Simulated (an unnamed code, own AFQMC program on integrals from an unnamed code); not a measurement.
**ZrCH₃ (doublet): AFQMC on the coupled-cluster ladder at distance Zr1–C2 = 2.159 Å, def2-SVP**

Aim: compute ZrCH₃ (doublet) with auxiliary-field quantum Monte Carlo on the same integrals as coupled cluster, and set the energies side by side.

Method: def2-SVP, frozen cores; program: unnamed code, Gaussian basis, and an in-house AFQMC program on its integrals; all values are calculated.

The runs, in order: PBE (unrestricted); CCSD(T) on ROHF; r2SCAN (unrestricted); PBE0 (unrestricted); B3LYP (unrestricted); CCSDT(Q) on ROHF; wB97M-V (unrestricted); B2PLYP (unrestricted); Phaseless AFQMC, CISD trial on ROHF; Phaseless AFQMC, single-determinant trial on ROHF; Free-projection AFQMC, CISD trial on ROHF; CCSD(T) on UHF; CCSDT(Q) on UHF; Phaseless AFQMC, CISD trial on UHF; Phaseless AFQMC, single-determinant trial on UHF.

7 further runs of the same task are left out: 1 for a known fault of the program, 6 that didn't finish.

## 1. The geometry

The geometry derives from a PBE0/def2-TZVP stationary point (not a proven minimum). One bond is set to the value named and the two fragments are kept rigid. No spin-orbit coupling is included. Elements past krypton take def2 core potentials.

5 atoms, charge 0, spin multiplicity 2.

Atoms are counted from 1 here; the program's logs count them from 0.

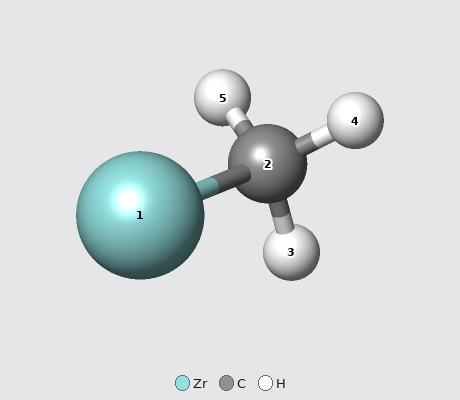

The geometry (zirconium light teal, carbon grey, hydrogen white); atoms are numbered from 1 in the order of the file.

## 2. PBE (unrestricted)

in.yaml

```yaml
crystal:
  periodic: [false, false, false]
  atoms:
    - {symbol: Zr, position_ang: [0.000000, 0.000213, 0.316076]}
    - {symbol: C, position_ang: [0.000000, 0.003183, -1.842652]}
    - {symbol: H, position_ang: [-0.000116, -1.051188, -2.157485]}
    - {symbol: H, position_ang: [0.893681, 0.496882, -2.245935]}
    - {symbol: H, position_ang: [-0.893571, 0.497079, -2.245935]}
basis:
  gaussian: {orbitals: def2-SVP}
magnetization: {spin_polarized: true, initial_magnetization: 1}
hamiltonian: {xc: {name: PBE}}
output: {orbitals: {seedname: orbitals}}
```

Command:

```bash
> dft run in.yaml --threads 1 --pin off --events-out ev --progress --plain --max-ram 8192MiB --backend cpu
```

Standard output:

```text
Functional definition: PBE
  name "PBE"
  cite "Perdew, Burke & Ernzerhof, Phys. Rev. Lett. 77, 3865 (1996) doi:10.1103/PhysRevLett.77.3865"
  parent pbe
  parameter kappa = 0.804
  parameter beta = 0.06672455060314922
  exchange = pbe_x(kappa = kappa, mu = beta*pi^2/3)
  correlation = pbe_c(beta = beta)
610 factors; their error is unknown
mean field evaluation 1: about -2349.0588 eV, gradient 4.5e1 eV
mean field evaluation 2: about -2271.3076 eV, gradient 1.0e2 eV
mean field evaluation 4: about -2352.5906 eV, gradient 2.8e1 eV
mean field evaluation 8: about -2360.2955 eV, gradient 8.0e-1 eV
mean field evaluation 16: about -2360.2806 eV, gradient 8.1e-3 eV
mean field evaluation 32: about -2360.2806 eV, gradient 6.4e-6 eV
mean field evaluation 64: about -2360.1819 eV, gradient 4.9e-2 eV
mean field evaluation 96: about -2360.2446 eV, gradient 2.4e-1 eV
mean field evaluation 128: about -2358.6496 eV, gradient 5.8e0 eV
mean field evaluation 160: about -2360.1592 eV, gradient 7.4e-1 eV
mean field evaluation 192: about -2359.5130 eV, gradient 4.2e-1 eV
mean field -2360.28063263 eV, -86.7387133933 hartree, gradient 6.3e-6 eV, S^2 1.337482; 7 other end points of the search recorded, 0 dependent functions left out
reference -2360.28067624 eV, -86.7387149960 hartree; 11, 10 occupied and 49, 50 virtual orbitals, 610 factors
Total energy: -2360.28067624 eV, -86.7387149960 hartree
```

Run time: 23 s. Hardware: 1 thread of AMD EPYC 7R13 (Zen 3), shared host; peak memory 1.6 GiB.

From the report: ⟨S²⟩ of the determinant 1.337 (pure doublet: 0.75). The determinant is far from a pure spin state, so its energy mixes those of several spin states (harmless only where they are near-degenerate, as at dissociation).

## 3. CCSD(T) on ROHF

Edit in.yaml of step 2 so:

```diff
@@ -10,4 +10,3 @@
   gaussian: {orbitals: def2-SVP}
-magnetization: {spin_polarized: true, initial_magnetization: 1}
-hamiltonian: {xc: {name: PBE}}
-output: {orbitals: {seedname: orbitals}}
+magnetization: {spin_polarized: false, initial_magnetization: 1}
+correlation: {method: ccsd_t, electrons: outside_noble_gas, hamiltonian_folder: ham}
```

Command:

```bash
> dft run in.yaml --threads 1 --pin off --events-out ev --progress --plain --max-ram 24576MiB --backend cuda --devices 0, --max-vram 18GiB
```

Standard output, shortened:

```text
Functional definition: HF
  name "HF"
  cite "Fock, Z. Phys. 61, 126 (1930) doi:10.1007/BF01340294"
  parent pbe
[...]
634 factors; integrals over basis functions are off by at most 1.1e-3 eV
[...]
mean field -2340.16183900 eV, -85.9993613644 hartree, gradient 2.2e-6 eV, S^2 0.750000; 26 other end points of the search recorded, 0 dependent functions left out
[...]
determinant -2340.16183900 eV, -85.9993613644 hartree, with singles and doubles -2346.70627581 eV, -86.2398649814 hartree
determinant -2340.15993466 eV, -85.9992913815 hartree, with singles and doubles -2346.70478775 eV, -86.2398102961 hartree
determinant -2339.66228431 eV, -85.9810030682 hartree, with singles and doubles -2346.26766053 eV, -86.2237461670 hartree
determinant -2339.64361601 eV, -85.9803170210 hartree, with singles and doubles -2346.24831009 eV, -86.2230350516 hartree
[...]
determinant -2340.15993466 eV, -85.9992913815 hartree, with singles and doubles -2346.71132416 eV, -86.2400505049 hartree
determinant -2339.66228431 eV, -85.9810030682 hartree, with singles and doubles -2346.29178522 eV, -86.2246327332 hartree
determinant -2339.64361601 eV, -85.9803170210 hartree, with singles and doubles -2346.27350056 eV, -86.2239607844 hartree
unrestricted determinant -2340.41075565 eV, -86.0085088828 hartree, S^2 1.3132
5 core orbitals not correlated: weight in the atoms' cores, before any rotation towards them, 0.996 or more for the frozen orbitals, at most 0.002 for the correlated occupied ones
reference -2340.16183900 eV, -85.9993613644 hartree; 6, 5 occupied and 49, 50 virtual orbitals, 634 factors
second order -5.70426798 eV of doubles, -0.01074313 eV of singles
cycle   1  -6.55094443 eV  change    3.8e-8 eV  update   4.9e-6
perturbative correction -0.23431616 eV, -0.0086109602 hartree
Total energy: -2346.94709959 eV, -86.2487150921 hartree
```

It took 70 s on 1 × NVIDIA H100 80GB HBM3 with 1 thread of AMD EPYC 7R13 (Zen 3), shared host; peak host memory 1.6 GiB.

From the report: correlation -6.7853 eV; T1 0.027; largest double amplitude 0.11.

This run also writes the integrals to the folder ham.

## 4. r2SCAN (unrestricted)

Edit in.yaml of step 3 so:

```diff
@@ -10,3 +10,3 @@
   gaussian: {orbitals: def2-SVP}
-magnetization: {spin_polarized: false, initial_magnetization: 1}
-correlation: {method: ccsd_t, electrons: outside_noble_gas, hamiltonian_folder: ham}
+magnetization: {spin_polarized: true, initial_magnetization: 1}
+hamiltonian: {xc: {name: r2SCAN}}
```

Command:

```bash
> dft run in.yaml --threads 1 --pin off --events-out ev --progress --plain --max-ram 8192MiB --backend cpu
```

Standard output, shortened:

```text
Functional definition: r2SCAN
  name "r2SCAN"
  cite "Furness, Kaplan, Ning, Perdew & Sun, J. Phys. Chem. Lett. 11, 8208 (2020) doi:10.1021/acs.jpclett.0c02405"
  cite "Furness, Kaplan, Ning, Perdew & Sun, J. Phys. Chem. Lett. 11, 9248 (2020) doi:10.1021/acs.jpclett.0c03077"
  parent r2scan
[...]
610 factors; their error is unknown
[...]
mean field -2361.50889961 eV, -86.7838513723 hartree, gradient 6.1e-6 eV, S^2 1.501354; 8 other end points of the search recorded, 0 dependent functions left out
reference -2361.50892882 eV, -86.7838524460 hartree; 11, 10 occupied and 49, 50 virtual orbitals, 610 factors
Total energy: -2361.50892882 eV, -86.7838524460 hartree
```

It took 52 s on 1 thread of AMD EPYC 7R13 (Zen 3), shared host; peak memory 1.6 GiB.

From the report: ⟨S²⟩ of the determinant 1.501 (pure doublet: 0.75). The determinant is far from a pure spin state, so its energy mixes those of several spin states (harmless only where they are near-degenerate, as at dissociation).

## 5. PBE0 (unrestricted)

Edit in.yaml of step 4 so:

```diff
@@ -11,2 +11,3 @@
 magnetization: {spin_polarized: true, initial_magnetization: 1}
-hamiltonian: {xc: {name: r2SCAN}}
+hamiltonian: {xc: {name: PBE0}}
+output: {orbitals: {seedname: orbitals}}
```

Same command.

Standard output:

```text
Functional definition: PBE0
  name "PBE0"
  cite "Adamo & Barone, J. Chem. Phys. 110, 6158 (1999) doi:10.1063/1.478522"
  cite "Perdew, Burke & Ernzerhof, Phys. Rev. Lett. 77, 3865 (1996) doi:10.1103/PhysRevLett.77.3865"
  parent pbe
  parameter a = 0.25
  parameter kappa = 0.804
  parameter beta = 0.06672455060314922
  exchange = (1 - a)*pbe_x(kappa = kappa, mu = beta*pi^2/3) + a*exact_x
  correlation = pbe_c(beta = beta)
685 factors; their error is unknown
mean field evaluation 1: about -2352.5189 eV, gradient 3.6e1 eV
mean field evaluation 2: about -2332.0194 eV, gradient 6.4e1 eV
mean field evaluation 4: about -2359.4588 eV, gradient 2.6e0 eV
mean field evaluation 8: about -2359.5432 eV, gradient 6.4e-1 eV
mean field evaluation 16: about -2359.9081 eV, gradient 6.2e-3 eV
mean field evaluation 32: about -2359.8477 eV, gradient 1.8e0 eV
mean field -2359.90807649 eV, -86.7250222079 hartree, gradient 9.9e-6 eV, S^2 1.336574; 5 other end points of the search recorded, 0 dependent functions left out
reference -2359.90810920 eV, -86.7250234100 hartree; 11, 10 occupied and 49, 50 virtual orbitals, 685 factors
Total energy: -2359.90810920 eV, -86.7250234100 hartree
```

It took 12 s on 1 thread of AMD EPYC 7R13 (Zen 3), shared host; peak memory 1.6 GiB.

From the report: ⟨S²⟩ of the determinant 1.337 (pure doublet: 0.75). The determinant is far from a pure spin state, so its energy mixes those of several spin states (harmless only where they are near-degenerate, as at dissociation).

## 6. B3LYP (unrestricted)

Edit in.yaml of step 5 so:

```diff
@@ -11,3 +11,2 @@
 magnetization: {spin_polarized: true, initial_magnetization: 1}
-hamiltonian: {xc: {name: PBE0}}
-output: {orbitals: {seedname: orbitals}}
+hamiltonian: {xc: {name: B3LYP}}
```

Launched as before.

Standard output, shortened:

```text
Functional definition: B3LYP
  name "B3LYP"
  cite "Stephens, Devlin, Chabalowski & Frisch, J. Phys. Chem. 98, 11623 (1994) doi:10.1021/j100096a001"
  cite "Becke, Phys. Rev. A 38, 3098 (1988) doi:10.1103/PhysRevA.38.3098"
  cite "Lee, Yang & Parr, Phys. Rev. B 37, 785 (1988) doi:10.1103/PhysRevB.37.785"
  cite "Vosko, Wilk & Nusair, Can. J. Phys. 58, 1200 (1980) doi:10.1139/p80-159"
[...]
654 factors; their error is unknown
[...]
mean field -2362.25382585 eV, -86.8112269067 hartree, gradient 8.7e-6 eV, S^2 1.077184; 5 other end points of the search recorded, 0 dependent functions left out
reference -2362.25403768 eV, -86.8112346914 hartree; 11, 10 occupied and 49, 50 virtual orbitals, 654 factors
Total energy: -2362.25403768 eV, -86.8112346914 hartree
```

It took 18 s on 1 thread of AMD EPYC 7R13 (Zen 3), shared host; peak memory 1.6 GiB.

From the report: ⟨S²⟩ of the determinant 1.077 (pure doublet: 0.75).

## 7. CCSDT(Q) on ROHF

Edit in.yaml of step 6 so:

```diff
@@ -10,3 +10,3 @@
   gaussian: {orbitals: def2-SVP}
-magnetization: {spin_polarized: true, initial_magnetization: 1}
-hamiltonian: {xc: {name: B3LYP}}
+magnetization: {spin_polarized: false, initial_magnetization: 1}
+correlation: {method: ccsdt_q, electrons: outside_noble_gas}
```

Command:

```bash
> dft run in.yaml --threads 1 --pin off --events-out ev --progress --plain --max-ram 24576MiB --backend cuda --devices 0, --max-vram 18GiB
```

Standard output, shortened:

```text
Functional definition: HF
  name "HF"
  cite "Fock, Z. Phys. 61, 126 (1930) doi:10.1007/BF01340294"
  parent pbe
[...]
1138 factors; integrals over basis functions are off by at most 1.8e-7 eV
[...]
mean field -2340.16185103 eV, -85.9993618065 hartree, gradient 2.8e-6 eV, S^2 0.750000; 26 other end points of the search recorded, 0 dependent functions left out
[...]
determinant -2340.16185103 eV, -85.9993618065 hartree, with singles and doubles -2346.70629144 eV, -86.2398655559 hartree
determinant -2340.15994649 eV, -85.9992918161 hartree, with singles and doubles -2346.70480271 eV, -86.2398108460 hartree
determinant -2339.66229649 eV, -85.9810035161 hartree, with singles and doubles -2346.26767254 eV, -86.2237466084 hartree
determinant -2339.64362824 eV, -85.9803174703 hartree, with singles and doubles -2346.24832356 eV, -86.2230355467 hartree
[...]
determinant -2340.15994649 eV, -85.9992918161 hartree, with singles and doubles -2346.71133858 eV, -86.2400510347 hartree
determinant -2339.66229649 eV, -85.9810035161 hartree, with singles and doubles -2346.29181056 eV, -86.2246336645 hartree
determinant -2339.64362824 eV, -85.9803174703 hartree, with singles and doubles -2346.27354610 eV, -86.2239624578 hartree
[...]
unrestricted determinant -2340.41077020 eV, -86.0085094176 hartree, S^2 1.3132
5 core orbitals not correlated: weight in the atoms' cores, before any rotation towards them, 0.996 or more for the frozen orbitals, at most 0.002 for the correlated occupied ones
reference -2340.16185103 eV, -85.9993618065 hartree; 6, 5 occupied and 49, 50 virtual orbitals, 1138 factors
second order -5.70428955 eV of doubles, -0.01074317 eV of singles
cycle   1  -6.22149547 eV  change   -5.1e-1 eV  update   9.7e-2
[...]
cycle  46  -6.82664218 eV  change   -4.3e-7 eV  update   8.4e-7
perturbative correction -0.01377058 eV, -0.0005060594 hartree
Total energy: -2347.00226379 eV, -86.2507423389 hartree
```

It took 78 s on 1 × NVIDIA H100 80GB HBM3 with 1 thread of AMD EPYC 7R13 (Zen 3), shared host; peak host memory 1.6 GiB.

From the report: correlation -6.8404 eV; T1 0.027; largest double amplitude 0.12.

## 8. wB97M-V (unrestricted)

Edit in.yaml of step 7 so:

```diff
@@ -10,3 +10,4 @@
   gaussian: {orbitals: def2-SVP}
-magnetization: {spin_polarized: false, initial_magnetization: 1}
-correlation: {method: ccsdt_q, electrons: outside_noble_gas}
+magnetization: {spin_polarized: true, initial_magnetization: 1}
+hamiltonian: {xc: {name: wB97M-V}}
+output: {orbitals: {seedname: orbitals}}
```

Command:

```bash
> dft run in.yaml --threads 1 --pin off --events-out ev --progress --plain --max-ram 8192MiB --backend cpu
```

Standard output, shortened:

```text
Functional definition: wB97M-V
  name "wB97M-V"
  cite "Mardirossian & Head-Gordon, J. Chem. Phys. 144, 214110 (2016) doi:10.1063/1.4952647"
  cite "Becke, J. Chem. Phys. 107, 8554 (1997) doi:10.1063/1.475007"
  cite "Vydrov & Van Voorhis, J. Chem. Phys. 133, 244103 (2010) doi:10.1063/1.3521275"
  # Of w^i u^j: cxij and so on, Table III.
[...]
  gx(w, u) = 1 - cx + cx01*u + cx10*w
  gss(w, u) = css00 + css04*u^4 + css10*w + css20*w^2 + css43*w^4*u^3
  gos(w, u) = cos00 + cos10*w + (cos20 + cos21*u)*w^2 + (cos60 + cos61*u)*w^6
[...]
      + integral(e_c_pw_mod_opposite_spin*gos(b97_w_opposite, b97_u_opposite)) + vv10(b, c)
639 factors; their error is unknown
178 factors; integrals over basis functions are off by at most 4.9e-5 eV
[...]
mean field -2358.47280774 eV, -86.6722770542 hartree, gradient 8.6e-6 eV, S^2 0.765783; 5 other end points of the search recorded, 0 dependent functions left out
reference -2358.47285507 eV, -86.6722787935 hartree; 11, 10 occupied and 49, 50 virtual orbitals, 639 factors
Total energy: -2358.47285507 eV, -86.6722787935 hartree
```

Wall time 44 s (1 thread of AMD EPYC 7R13 (Zen 3), shared host); peak memory 1.6 GiB.

From the report: ⟨S²⟩ of the determinant 0.766 (pure doublet: 0.75).

## 9. B2PLYP (unrestricted)

Edit in.yaml of step 8 so:

```diff
@@ -11,3 +11,3 @@
 magnetization: {spin_polarized: true, initial_magnetization: 1}
-hamiltonian: {xc: {name: wB97M-V}}
-output: {orbitals: {seedname: orbitals}}
+hamiltonian: {xc: {name: B2PLYP}}
+correlation: {electrons: outside_noble_gas}
```

The command is unchanged.

Standard output, shortened:

```text
Functional definition: B2PLYP
  name "B2PLYP"
  cite "Grimme, J. Chem. Phys. 124, 034108 (2006) doi:10.1063/1.2148954"
  cite "Becke, Phys. Rev. A 38, 3098 (1988) doi:10.1103/PhysRevA.38.3098"
  cite "Lee, Yang & Parr, Phys. Rev. B 37, 785 (1988) doi:10.1103/PhysRevB.37.785"
[...]
634 factors; integrals over basis functions are off by at most 1.1e-3 eV
[...]
mean field -2353.90189447 eV, -86.5042990896 hartree, gradient 3.7e-6 eV, S^2 1.120720; 7 other end points of the search recorded, 0 dependent functions left out
5 core orbitals not correlated: weight in the atoms' cores, before any rotation towards them, 0.997 or more for the frozen orbitals, at most 0.001 for the correlated occupied ones
reference -2353.90202649 eV, -86.5043039413 hartree; 6, 5 occupied and 49, 50 virtual orbitals, 634 factors
second order -7.00951223 eV of doubles, -0.00000000 eV of singles
Total energy: -2355.79459479 eV, -86.5738545436 hartree
```

Run time: 21 s. Hardware: 1 thread of AMD EPYC 7R13 (Zen 3), shared host; peak memory 1.6 GiB.

From the report: ⟨S²⟩ of the determinant 1.121 (pure doublet: 0.75).

## 10. Phaseless AFQMC, CISD trial on ROHF

It reads the integrals that the CCSD(T) run on this determinant wrote.

Command:

```bash
> afqmc ham --method phaseless --trial cisd --walkers 4000 --populations 20 --least-time 60 --time-step 0.005 --steps-per-block 50 --equilibration-blocks 40 --max-blocks 4000 --target-error 0.0002 --factor-cut 1e-05 --start spin_pure --seed 4837 --release-times 0.24,0.5,1,1.5 --release-step 0.02 --release-every 3 --taylor-order 6
```

Standard output:

```text
orbitals 55  electrons 6 5  factors 472 of 634
reference energy -85.99936136 Eh
CCSD correlation -0.24074243 Eh in 23 cycles, weight of the determinant in the CISD state 0.8340
energy of the start -86.240106 Eh
 block  time / (1/Eh)  mean weight  energy / Eh
     1     0.250  0.9998  -86.236886
     2     0.500  0.9998  -86.238867
     3     0.750  0.9998  -86.241033
     4     1.000  0.9998  -86.243115
     5     1.250  1.0000  -86.244202
     6     1.500  1.0002  -86.245733
     7     1.750  0.9998  -86.245715
     8     2.000  1.0001  -86.246511
     9     2.250  0.9999  -86.246932
    10     2.500  0.9999  -86.246744
    11     2.750  0.9999  -86.247276
    13     3.250  1.0003  -86.248053
    15     3.750  0.9998  -86.248699
    17     4.250  1.0002  -86.247633
    19     4.750  1.0001  -86.248818
    21     5.250  0.9998  -86.248823
    23     5.750  1.0000  -86.248595
    25     6.250  1.0001  -86.249130
    27     6.750  0.9999  -86.249006
    29     7.250  0.9999  -86.250527
    31     7.750  1.0002  -86.249237
    33     8.250  0.9999  -86.249754
    35     8.750  0.9999  -86.249527
    37     9.250  0.9999  -86.249389
    39     9.750  0.9998  -86.250379
    41    10.250  1.0000  -86.248957
    43    10.750  1.0002  -86.249561
    45    11.250  1.0000  -86.248945
    47    11.750  0.9997  -86.250012
    49    12.250  1.0003  -86.250796
    51    12.750  1.0002  -86.250309
    53    13.250  1.0001  -86.250481
    55    13.750  1.0002  -86.250258
    57    14.250  0.9997  -86.251416
    59    14.750  1.0001  -86.249863
    61    15.250  1.0000  -86.249637
    63    15.750  1.0003  -86.249504
    65    16.250  1.0000  -86.249272
    67    16.750  1.0001  -86.249383
    69    17.250  1.0000  -86.249628
    71    17.750  1.0001  -86.249977
    73    18.250  0.9999  -86.250207
    75    18.750  0.9998  -86.249563
    77    19.250  1.0002  -86.249531
    79    19.750  1.0000  -86.248539
    81    20.250  0.9996  -86.249471
    83    20.750  1.0001  -86.250331
    85    21.250  1.0000  -86.249407
    87    21.750  0.9997  -86.249809
    89    22.250  1.0002  -86.248911
error from the spread of 20 populations
released: time / (1/Eh)  energy / Eh  error  mean overlap
  0.24  -86.249771  0.000192  0.9998
  0.50  -86.249763  0.000179  1.0027
  1.00  -86.249648  0.000272  1.0058
  1.50  -86.249832  0.000194  1.0017
energy -86.249742 +/- 0.000171 Eh
```

Energy -2346.9750 ± 0.0047 eV. Caveats: constraint bias not in the error.

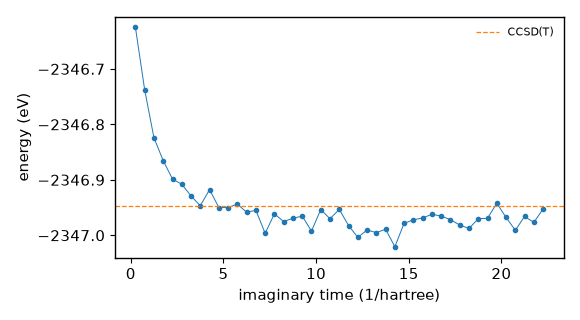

Block energies along the walk.

## 11. Phaseless AFQMC, single-determinant trial on ROHF

It reads the integrals that the CCSD(T) run on this determinant wrote.

Command:

```bash
> afqmc ham --method phaseless --trial hf --walkers 4000 --populations 20 --least-time 40 --time-step 0.005 --steps-per-block 20 --equilibration-blocks 160 --max-blocks 4000 --target-error 0.001 --factor-cut 1e-05 --start spin_pure --seed 3155 --taylor-order 6
```

Standard output:

```text
orbitals 55  electrons 6 5  factors 472 of 634
reference energy -85.99936136 Eh
CCSD correlation -0.24074243 Eh in 23 cycles, weight of the determinant in the CISD state 0.8340
energy of the start -85.999364 Eh
 block  time / (1/Eh)  mean weight  energy / Eh
     1     0.100  1.0011  -86.051262
     2     0.200  1.0013  -86.088568
     3     0.300  1.0015  -86.117386
     4     0.400  1.0017  -86.137273
     5     0.500  1.0012  -86.154650
     6     0.600  1.0009  -86.168884
     7     0.700  1.0005  -86.179533
     8     0.800  1.0008  -86.188549
     9     0.900  1.0004  -86.197410
    10     1.000  1.0001  -86.202863
    13     1.300  1.0000  -86.216356
    19     1.900  1.0001  -86.228745
    25     2.500  1.0000  -86.236731
    31     3.100  0.9999  -86.239029
    37     3.700  0.9998  -86.240096
    43     4.300  0.9999  -86.242846
    49     4.900  1.0002  -86.247749
    55     5.500  0.9999  -86.245986
    61     6.100  1.0001  -86.251482
    67     6.700  1.0001  -86.251226
    73     7.300  1.0001  -86.248107
    79     7.900  1.0002  -86.245007
    85     8.500  1.0000  -86.251464
    91     9.100  1.0002  -86.249347
    97     9.700  1.0001  -86.248408
   103    10.300  0.9996  -86.249545
   109    10.900  1.0002  -86.251552
   115    11.500  1.0004  -86.246764
   121    12.100  0.9998  -86.244077
   127    12.700  0.9998  -86.247908
   133    13.300  1.0004  -86.245064
   139    13.900  0.9999  -86.248136
   145    14.500  0.9999  -86.249991
   151    15.100  1.0001  -86.246058
   157    15.700  0.9996  -86.245711
   163    16.300  1.0001  -86.253932
   169    16.900  0.9999  -86.248615
   175    17.500  1.0000  -86.248154
   181    18.100  0.9998  -86.252488
   187    18.700  0.9998  -86.249148
   193    19.300  0.9995  -86.251749
   199    19.900  0.9999  -86.246456
   205    20.500  1.0000  -86.249157
   211    21.100  1.0004  -86.244490
   217    21.700  1.0000  -86.245737
   223    22.300  0.9999  -86.245328
   229    22.900  1.0003  -86.246633
   235    23.500  0.9997  -86.253557
   241    24.100  0.9995  -86.248484
   247    24.700  0.9997  -86.243999
error from the spread of 20 populations
energy -86.248326 +/- 0.000955 Eh
```

Energy -2346.9365 ± 0.0260 eV. Caveats: constraint bias not in the error.

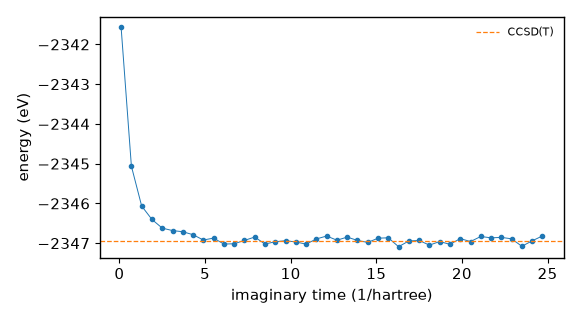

Block energies along the walk.

(Part 1 of 2 ends here.)
